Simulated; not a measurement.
# Co_Al in AlN: formation energy and charge states

Co on an Al site (Co_Al) in AlN (P6₃mc), in a supercell of 72 atoms. The total energies were computed with r²SCAN. Formation energies are given with chemical potentials of the pure elements. For Al that is the Al-rich limit. Other conditions shift all charge states alike, by an amount that depends on the compounds of Co too. The solid line is the lowest formation energy, dotted lines continue each charge state, and the slope is the charge.

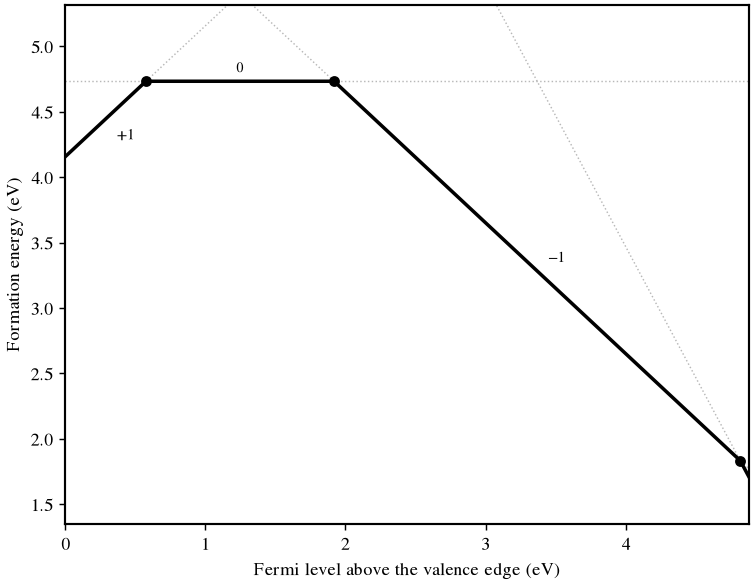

## Questions

1. Which charge state is the lowest with the Fermi level 2.9 eV above the valence edge, and what does the defect cost there?
2. Where is the level ε(−1/−2)?
3. Does it act as a donor or an acceptor when the Fermi level is in the middle of the gap?

## Answers

1. −1, at 3.75 eV.
2. 4.82 eV above the valence edge, which is 0.06 eV below the conduction edge.
3. As an acceptor: it is negatively charged.

Levels within about 0.2 eV of a band edge can't be told from shallow ones in a cell of 72 atoms. Charge states from +1 to −2 were run. The corrections for finite cell size reach 0.82 eV. The gap is 4.88 eV in r²SCAN, as a rule still less than the measured one. The chemical potential of Co is that of the pure element; where a compound with the host's elements holds it more firmly, the true limit is lower, which raises all these energies alike and leaves the levels alone.

Wall times in the study that this comes from, which may hold more runs than are used here, all on 4 threads of Arm Neoverse V2, shared host:

| run | level | formula | atoms | charge | k-mesh | cutoff | runs | wall time |
| --- | --- | --- | --- | --- | --- | --- | --- | --- |
| relaxation of atoms | r2SCAN | Al35CoN36 | 72 | -2 to 0 | 1×1×1 | 500 eV | 2 | 94 s to 4.7 min each |
| relaxation of atoms | r2SCAN, spin-polarised | Al35CoN36 | 72 | -2 to +1 | 1×1×1 | 500 eV | 8 | 2.5 to 5.4 min each |
| relaxation of atoms and bands | r2SCAN | AlN | 8 | 0 | 3×3×1 | 500 eV | 1 | 9.5 s |
| SCF, from a saved state | r2SCAN | Al35CoN36 | 72 | -2 to 0 | 2×2×2 | 500 eV | 9 | 65 s to 7 min each |
| SCF and fields at the nuclei, from a saved state | r2SCAN, spin-polarised | Al35CoN36 | 72 | -2 to +1 | 2×2×2 | 500 eV | 8 | 2.5 to 5.1 min each |
| SCF and bands | r2SCAN | AlN | 8 | 0 | 6×6×2 | 500 eV | 1 | 6 s |
| place-levels (post-processing) | r2SCAN | Al35CoN36 | 72 | 0 | – | – | 1 | 0.96 s |

Each time is that of one step. Some steps read the files of earlier runs, which need not all be listed here.
